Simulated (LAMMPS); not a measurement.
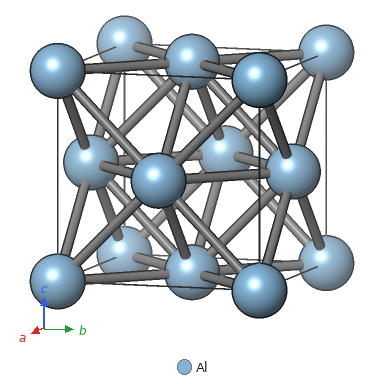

System: Al, space group Fm-3m (No. 225). The picture shows the conventional cell.

Starting cell:
```
Al
1.0
     0.00000    2.02481    2.02481
     2.02481    0.00000    2.02481
     2.02481    2.02481    0.00000
Al
1
Direct
  0.00000 0.00000 0.00000
```

Calculation (LAMMPS 22 Jul 2025 update 4): interatomic potential or force field; energies at scaled volumes of the given cell, shape and fractions fixed unless a setting frees them, counted from the fit's minimum, third-order Birch-Murnaghan fit.

```csv
setting,value
method,Finnis-Sinclair EAM
potentials,NiAlH_jea.eam.fs
```

Predict the energy against volume. The volume takes the values 15.61, 15.94, 16.27, 16.60, 16.93, 17.27, 17.60 Å³/atom.

A third-order Birch–Murnaghan fit gives V0 = 16.61 Å³/atom, B0 = 79.3 GPa and B′ = 4.0. The energy is 16.57 meV/atom at volume 15.61 Å³/atom and 13.29 meV/atom at 17.60 Å³/atom; the lowest computed point is at volume 16.60 Å³/atom (0.00 meV/atom), and no other minimum shows.

```csv
volume (Å³/atom),energy (meV/atom)
15.61,16.57
15.94,7.15
16.27,1.75
16.60,0.00
16.93,1.55
17.27,6.07
17.60,13.29
```

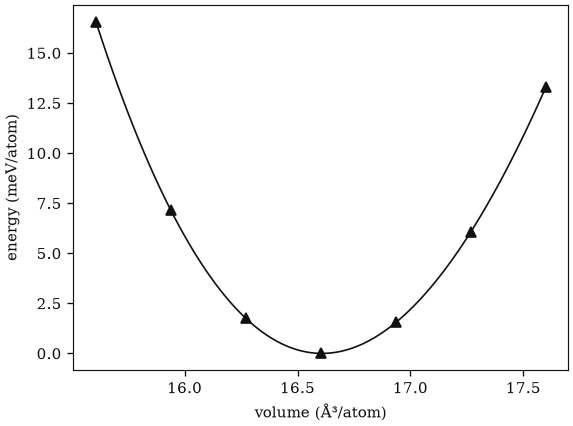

The LAMMPS run behind this took 0.13 s of wall time on one thread of Arm Neoverse V2. Command: `lmp -in in.lammps -log none -nocite`. The host was shared, so the time is rough.
